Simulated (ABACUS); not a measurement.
## Geometry relaxation of Pd (part 1 of 5)

- system: Pd (Fm-3m, 1 atom in the cell)
- method: Kohn-Sham DFT of a periodic cell, MS2, SG15 ONCV 1.2 PBE, no spin polarisation (ABACUS 3.10.1)

The structure derives from an entry of the Crystallography Open Database.

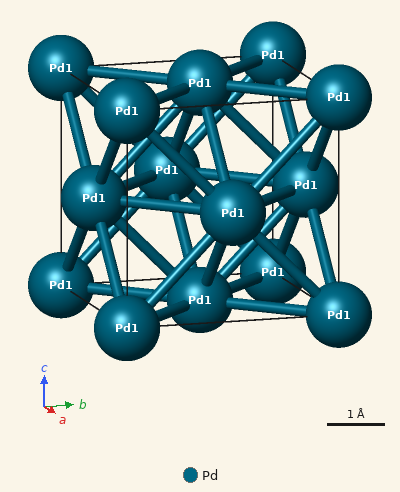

*The structure as given in the input (ball-and-stick view of the cell 4 times as large as that of the calculation, set on its symmetry axes, seen slightly off an axis; atoms are numbered from 1 in the order of the input).*

**Input**
```
INPUT_PARAMETERS
suffix              Pd
calculation         cell-relax
basis_type          pw
pseudo_dir          ./
symmetry            1
dft_functional      MGGA_X_MS2+GGA_C_REGTPSS
ecutwfc             95
pseudo_rcut         10
nspin               1
nbands              13
ks_solver           dav
smearing_method     fd
smearing_sigma      0.00367493
scf_thr             1e-08
scf_nmax            100
mixing_type         broyden
mixing_beta         0.7
cal_force           1
cal_stress          1
mixing_tau          1
relax_nmax          60
force_thr_ev        0.01
relax_method        cg
out_stru            1
stress_thr          1
kpar                4
```

**File STRU**
```
ATOMIC_SPECIES
Pd 106.4200 Pd_ONCV_PBE-1.2.upf

LATTICE_CONSTANT
1.8897261246

LATTICE_VECTORS
0.0000000000 1.9465000000 1.9465000000
1.9465000000 0.0000000000 1.9465000000
1.9465000000 1.9465000000 0.0000000000

ATOMIC_POSITIONS
Cartesian

Pd
0.0
1
0.0000000000 0.0000000000 0.0000000000 1 1 1
```

**File KPT**
```
K_POINTS
0
Gamma
8 8 8 0 0 0
```

Machine: 4 threads of AMD EPYC 7571, 16 GiB of memory available, shared host.

Run as:
```bash
OMP_NUM_THREADS=1 mpirun -np 4 abacus > log
```

**Output**
```
ABACUS v3.10.1

               Atomic-orbital Based Ab-initio Computation at UStc

 ------------------------------------------------------------------------------------

 READING GENERAL INFORMATION
                           global_out_dir = OUT.Pd/
                           global_in_card = INPUT
                               pseudo_dir = ./
                              orbital_dir =
                                    DSIZE = 4
                                    GSIZE = 1

 READING UNITCELL INFORMATION
                                    ntype = 1
                  lattice constant (Bohr) = 1.88973
              lattice constant (Angstrom) = 1

 READING ATOM TYPE 1
                               atom label = Pd
                      L=0, number of zeta = 1
                      L=1, number of zeta = 1
                      L=2, number of zeta = 1
             number of atom for this type = 1

                        TOTAL ATOM NUMBER = 1
CARTESIAN COORDINATES ( UNIT =       1.889726124600 Bohr ).
    atom                   x                   y                   z     mag                  vx                  vy                  vz
tauc_Pd1            0.0000000000        0.0000000000        0.0000000000  0.0000        0.0000000000        0.0000000000        0.0000000000

                          Volume (Bohr^3) = 99.5382
                             Volume (A^3) = 14.75

 Lattice vectors: (Cartesian coordinate: in unit of a_0)
                   +0             +1.9465             +1.9465
              +1.9465                  +0             +1.9465
              +1.9465             +1.9465                  +0
 Reciprocal vectors: (Cartesian coordinate: in unit of 2 pi/a_0)
            -0.256871           +0.256871           +0.256871
            +0.256871           -0.256871           +0.256871
            +0.256871           +0.256871           -0.256871
 The esolver type has been set to : ksdft_pw

                PAO radial cut off (Bohr) = 10

 Read in pseudopotential file is Pd_ONCV_PBE-1.2.upf
                     pseudopotential type = NC
          exchange-correlation functional = PBE
                 nonlocal core correction = 0
                        valence electrons = 18
                                     lmax = 2
                           number of zeta = 0
                     number of projectors = 6
                           L of projector = 0
                           L of projector = 0
                           L of projector = 1
                           L of projector = 1
                           L of projector = 2
                           L of projector = 2
 XC functional updated to : MGGA_X_MS2+GGA_C_REGTPSS
          exchange-correlation functional = MGGA_X_MS2+GGA_C_REGTPSS
     initial pseudo atomic orbital number = 0

 SETUP THE ELECTRONS NUMBER
            electron number of element Pd = 18
      total electron number of element Pd = 18
            AUTOSET number of electrons:  = 18
                           occupied bands = 9
                                   NBANDS = 13
                                   NLOCAL = 9

%%%%%%%%%%%%%%%%%%%%%%%%%%%%%%%%%%%%%%%%%%%%%%%%%%%%%%%%%%%%%%%%%%%%%%%%%%%%%%%%%%%%%%%%%%%%%%%%%%%%%%%%%%
 Warning: the number of valence electrons in pseudopotential > 10 for Pd: [Kr] 4d10
 Pseudopotentials with additional electrons can yield (more) accurate outcomes, but may be less efficient.
 If you're confident that your chosen pseudopotential is appropriate, you can safely ignore this warning.
%%%%%%%%%%%%%%%%%%%%%%%%%%%%%%%%%%%%%%%%%%%%%%%%%%%%%%%%%%%%%%%%%%%%%%%%%%%%%%%%%%%%%%%%%%%%%%%%%%%%%%%%%%

 SETUP THE PLANE WAVE BASIS
 energy cutoff for charge/potential (unit:Ry) = 380
            fft grid for charge/potential = [ 36, 36, 36 ]
                        fft grid division = [ 1, 1, 1 ]
        big fft grid for charge/potential = [ 36, 36, 36 ]
                                     nbxx = 46656
                                     nrxx = 46656

 SETUP PLANE WAVES FOR CHARGE/POTENTIAL
                    number of plane waves = 12387
                         number of sticks = 703

 PARALLEL PW FOR CHARGE/POTENTIAL
     PROC   COLUMNS(POT)             PW
        1            703          12387
 --------------- sum -------------------
        1            703          12387
                            number of |g| = 175
                                  max |g| = 34.3111
                                  min |g| = 0

----------- Double Check Mixing Parameters Begin ------------
mixing_type: broyden
mixing_beta: 0.7
mixing_gg0: 1
mixing_gg0_min: 0.1
mixing_ndim: 8
----------- Double Check Mixing Parameters End ------------

 LATTICE VECTORS: (CARTESIAN COORDINATE: IN UNIT OF A0)
                   +0             +1.9465             +1.9465
              +1.9465                  +0             +1.9465
              +1.9465             +1.9465                  +0
                       right hand lattice = 1
                                   NORM_A = 2.75277
                                   NORM_B = 2.75277
                                   NORM_C = 2.75277
                           ALPHA (DEGREE) = 60
                           BETA  (DEGREE) = 60
                           GAMMA (DEGREE) = 60

 The lattice vectors have been changed (STRU_SIMPLE.cif)

(for optimal symmetric configuration:)
                             BRAVAIS TYPE = 3
                     BRAVAIS LATTICE NAME = 03. Cubic F (face-centered)
                                    ibrav = 3
                                    IBRAV = 3
                                  BRAVAIS = FACE CENTERED CUBIC
                       LATTICE CONSTANT A = 3.893
Original cell was already a primitive cell.
                        ROTATION MATRICES = 48
              PURE POINT GROUP OPERATIONS = 48
                   SPACE GROUP OPERATIONS = 48
                              POINT GROUP = O_h
               POINT GROUP IN SPACE GROUP = O_h

 SETUP K-POINTS
                                    nspin = 1
                   Input type of k points = Monkhorst-Pack(Gamma)
                                   nkstot = 512
                       right hand lattice = 1
(for reciprocal lattice: )
                             BRAVAIS TYPE = 2
                     BRAVAIS LATTICE NAME = 02. Cubic I (body-centered)
                                    ibrav = 2
                       right hand lattice = 1
(for k-lattice: )
                             BRAVAIS TYPE = 2
                     BRAVAIS LATTICE NAME = 02. Cubic I (body-centered)
                                    ibrav = 2
                       right hand lattice = 1
                        ROTATION MATRICES = 48
                               nkstot_ibz = 29
K-POINTS REDUCTION ACCORDING TO SYMMETRY
     IBZ    DIRECT_X    DIRECT_Y    DIRECT_Z  WEIGHT  ibz2bz
       1  0.00000000  0.00000000  0.00000000  0.0020       0
       2  0.12500000  0.12500000  0.12500000  0.0156       1
       3  0.25000000  0.25000000  0.25000000  0.0156       2
       4  0.37500000  0.37500000  0.37500000  0.0156       3
       5  0.50000000  0.50000000  0.50000000  0.0078       4
       6  0.12500000  0.12500000  0.00000000  0.0117       9
       7  0.25000000  0.25000000  0.12500000  0.0469      10
       8  0.37500000  0.37500000  0.25000000  0.0469      11
       9  0.50000000  0.50000000  0.37500000  0.0469      12
      10  0.50000000  0.37500000  0.37500000  0.0469      13
      11  0.37500000  0.25000000  0.25000000  0.0469      14
      12  0.12500000  0.12500000  0.25000000  0.0234      15
      13  0.25000000  0.25000000  0.00000000  0.0117      18
      14  0.37500000  0.37500000  0.12500000  0.0469      19
      15  0.50000000  0.50000000  0.25000000  0.0469      20
      16 -0.37500000  0.37500000  0.37500000  0.0469      21
      17  0.50000000  0.25000000  0.25000000  0.0234      22
      18  0.37500000  0.37500000  0.00000000  0.0117      27
      19  0.50000000  0.50000000  0.12500000  0.0469      28
      20 -0.25000000  0.37500000  0.37500000  0.0234      29
      21  0.50000000  0.50000000  0.00000000  0.0059      36
      22  0.37500000  0.25000000  0.12500000  0.0469      83
      23  0.50000000  0.37500000  0.25000000  0.0938      84
      24  0.50000000  0.37500000 -0.37500000  0.0469      85
      25  0.50000000  0.37500000  0.12500000  0.0469      92
      26  0.50000000  0.37500000 -0.25000000  0.0938      93
      27 -0.37500000  0.37500000  0.25000000  0.0469      94
      28 -0.12500000  0.50000000  0.37500000  0.0234     101
      29  0.50000000  0.25000000 -0.25000000  0.0117     166

                               nkstot now = 29
[... K-POINTS DIRECT COORDINATES: 29 rows ...]

           k-point number in this process = 8
       minimum distributed K point number = 7
[... stars of the k points ...]

[... K-POINTS CARTESIAN COORDINATES: 8 rows ...]

[... K-POINTS DIRECT COORDINATES: 8 rows ...]

 SETUP PLANE WAVES FOR WAVE FUNCTIONS
     energy cutoff for wavefunc (unit:Ry) = 95
              fft grid for wave functions = [ 36, 36, 36 ]
                    number of plane waves = 1917
                         number of sticks = 199

 PARALLEL PW FOR WAVE FUNCTIONS
     PROC   COLUMNS(POT)             PW
        1            199           1917
 --------------- sum -------------------
        1            199           1917

 SETUP NONLOCAL PSEUDOPOTENTIALS IN PLANE WAVE BASIS
 Pd non-local projectors:
 projector 1 L=0
 projector 2 L=0
 projector 3 L=1
 projector 4 L=1
 projector 5 L=2
 projector 6 L=2
      TOTAL NUMBER OF NONLOCAL PROJECTORS = 18

 Init Non-Local PseudoPotential table :
 Init Non-Local-Pseudopotential done.

                                     npwx = 1563

 -------------------------------------------
 STEP OF RELAXATION : 1
 -------------------------------------------
                                 init_chg = atomic

 PW ALGORITHM --------------- ION=   1  ELEC=   1--------------------------------
 Notice: Threshold on eigenvalues was too large.
 hsover_error=0.18 > DRHO=0.0185056
 Origin diag ethr = 0.01
 New diag ethr = 0.000102809

 Density error is 0.0144494739458
                          Error Threshold = 0.000102808697648
----------------------------------------------------------
     Energy           Rydberg                 eV
----------------------------------------------------------
 E_KohnSham     -251.3116406445      -3419.2702864940
 E_Harris       -251.9578729565      -3428.0627281687
 E_Fermi        1.6588021298         22.5691608192
----------------------------------------------------------

 PW ALGORITHM --------------- ION=   1  ELEC=   2--------------------------------

 Density error is 0.00319721011378
                          Error Threshold = 8.02748552544e-05
----------------------------------------------------------
     Energy           Rydberg                 eV
----------------------------------------------------------
 E_KohnSham     -251.4039904855      -3420.5267705404
 E_Harris       -251.9985186332      -3428.6157409710
 E_Fermi        1.6728584894         22.7604074032
----------------------------------------------------------

 PW ALGORITHM --------------- ION=   1  ELEC=   3--------------------------------

 Density error is 0.00429761746998
                          Error Threshold = 1.77622784099e-05
----------------------------------------------------------
     Energy           Rydberg                 eV
----------------------------------------------------------
 E_KohnSham     -251.4341366618      -3420.9369303107
 E_Harris       -250.6764903755      -3410.6286237485
 E_Fermi        1.6415940635         22.3350330667
----------------------------------------------------------

 PW ALGORITHM --------------- ION=   1  ELEC=   4--------------------------------

 Density error is 0.000268620158302
                          Error Threshold = 1.77622784099e-05
----------------------------------------------------------
     Energy           Rydberg                 eV
----------------------------------------------------------
 E_KohnSham     -251.4266666141      -3420.8352950977
 E_Harris       -251.2981754272      -3419.0870828131
 E_Fermi        1.6529652766         22.4897463582
----------------------------------------------------------

 PW ALGORITHM --------------- ION=   1  ELEC=   5--------------------------------

 Density error is 1.97862074814e-05
                          Error Threshold = 1.49233421279e-06
----------------------------------------------------------
     Energy           Rydberg                 eV
----------------------------------------------------------
 E_KohnSham     -251.4255013414      -3420.8194407500
 E_Harris       -251.4179038300      -3420.7160713037
 E_Fermi        1.6567560198         22.5413220658
----------------------------------------------------------

 PW ALGORITHM --------------- ION=   1  ELEC=   6--------------------------------

 Density error is 1.84626268569e-05
                          Error Threshold = 1.09923374897e-07
----------------------------------------------------------
     Energy           Rydberg                 eV
----------------------------------------------------------
 E_KohnSham     -251.4281035447      -3420.8548455419
 E_Harris       -251.3741167608      -3420.1203176645
 E_Fermi        1.6564687633         22.5374137404
```

Timing: the MS2 cell relaxation behind this took 8.1 min of wall time on 4 MPI ranks of AMD EPYC 7571. The machine was shared with other jobs, which can slow a run.
